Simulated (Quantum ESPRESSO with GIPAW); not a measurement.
# Reading a static ¹⁹F powder pattern: LaF₃

Fluocerite-(La) (LaF₃), trigonal, space group P3̄c1 (No. 165). The magnetic shielding tensors come from a GIPAW calculation (PBEsol, Quantum ESPRESSO), after the atoms had been relaxed in the given cell. The plot shows what one of the F sites, F(3), would give in a powder that doesn't spin, from the shielding tensor alone; couplings to other nuclei are left out, and 2.8 ppm of broadening is added. No reference line is used, so all values count from the isotropic shift.

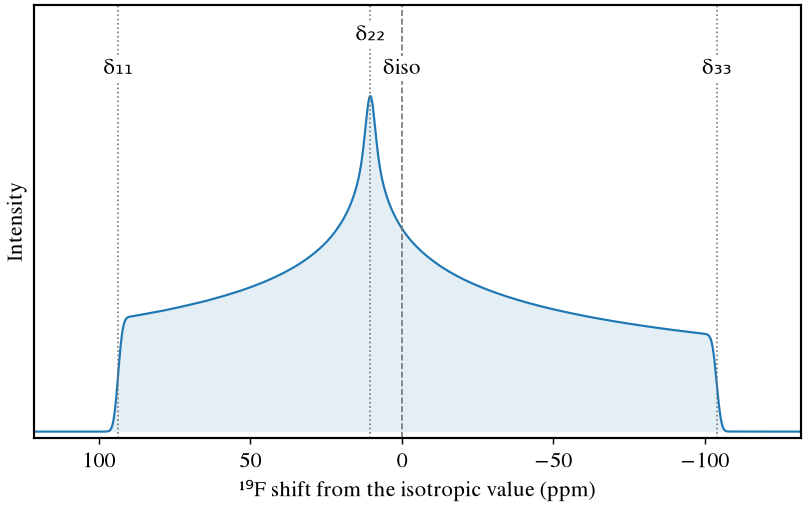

F(3) has four La at 2.46 to 3.06 Å. The pattern begins at δ₁₁ = 93.6 ppm, peaks at δ₂₂ = 10.4 ppm and ends at δ₃₃ = −103.9 ppm: the shifts with the field along each of the tensor's own axes. The span is 197.5 ppm and the skew 0.16. Fast spinning at the magic angle would gather all this into one line at zero, the mean of the three.

Wall times in the study that this comes from, which may hold more runs than are used here (PBEsol, LaF3, 24 atoms, k-mesh 3×3×2, cutoff 85 Ry), all on 8 MPI ranks of Arm Neoverse V2, shared host:

| program | run | wall time |
| --- | --- | --- |
| Quantum ESPRESSO's pw.x | SCF | 3.4 min |
| Quantum ESPRESSO's gipaw.x | NMR shieldings | 34 min |

Each time is that of one step. Some steps read the files of earlier runs, which need not all be listed here.

[This study's Quantum ESPRESSO runs used a patched development version (8.0dev).]
